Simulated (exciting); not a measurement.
Consider AlCl3, space group C2/m.

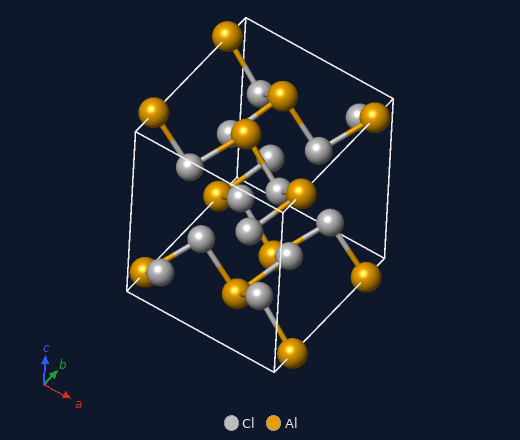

The structure (chlorine light grey, aluminium orange). Some periodic images of atoms are drawn too.

```
Cl Al
1.0
     2.95700   -5.11700    0.00000
     2.95700    5.11700    0.00000
    -1.92533    0.00000    5.83875
Cl Al
6 2
Direct
  0.78530 0.78530 0.77370
  0.21470 0.21470 0.22630
  0.42689 0.06951 0.77520
  0.93049 0.57311 0.22480
  0.57311 0.93049 0.22480
  0.06951 0.42689 0.77520
  0.16620 0.83380 0.00000
  0.83380 0.16620 0.00000
```

Absorber: atom 7, with 6 Cl at 2.31 Å (octahedral, site symmetry 2). Method: exciting, all-electron LAPW+lo, LDA, exchange and screened direct term (singlet BSE), 3×3×2 shifted k points, 58 conduction bands, |G+q| up to 3 bohr⁻¹, full RPA screening with nempty = 99, Lorentzian half width 0.45 eV.

Q: Predict the Al K near-edge structure at this level.

Bound core exciton? Yes on this mesh: the first bright state (over 5 % of the brightest) lies at -1.19 eV from the Kohn–Sham onset and at -1.24 eV from the lowest bare transition of its own mesh; weaker or dark states reach down to -4.09 eV. Maxima (height): -0.6 eV (1.00) and 11.1 eV (0.10).

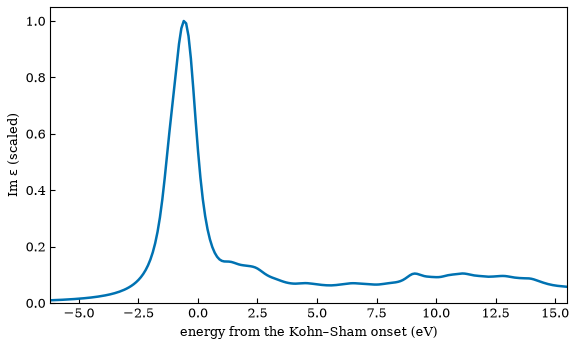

Energy from the Kohn–Sham onset, core level to the lowest empty state found on the meshes used; Im ε in relative units.

Binding energies aren't converged on 18 k points, and fine structure above the first lines is partly noise of the mesh. Exchange and the short-range direct term aren't converged in the kernel cutoff. The zero comes from the unshifted 3×3×3 ground-state mesh; it is exact only where the band minimum lies on that mesh. The structure is a published determination, not relaxed.

Wall times in the study that this comes from, which may hold more runs than are used here (exciting, LDA, LAPW, AlCl3, 8 atoms), all on 4 MPI ranks of Arm Neoverse V1, shared host:

| run | k-mesh | empty bands | runs | wall time |
| --- | --- | --- | --- | --- |
| SCF | 3×3×3 | – | 2 | 75 to 80 s each |
| core-level BSE | 3×3×2 | 58 | 1 | 21 min |

Each time is that of one step. Some steps read the files of earlier runs, which need not all be listed here.

[Banner, clock and machine lines of the logs are left out without a mark of their own.]

[Logs are printed without paths, hosts, clocks, repeated set-up lines and the standing remarks that a program may print on its own settings, such as how far it seeks lower states.]

[Hosts, paths, dates, database ids (printed as entryN), source tags and the programs' standing remarks are cut or masked in the printed files.]
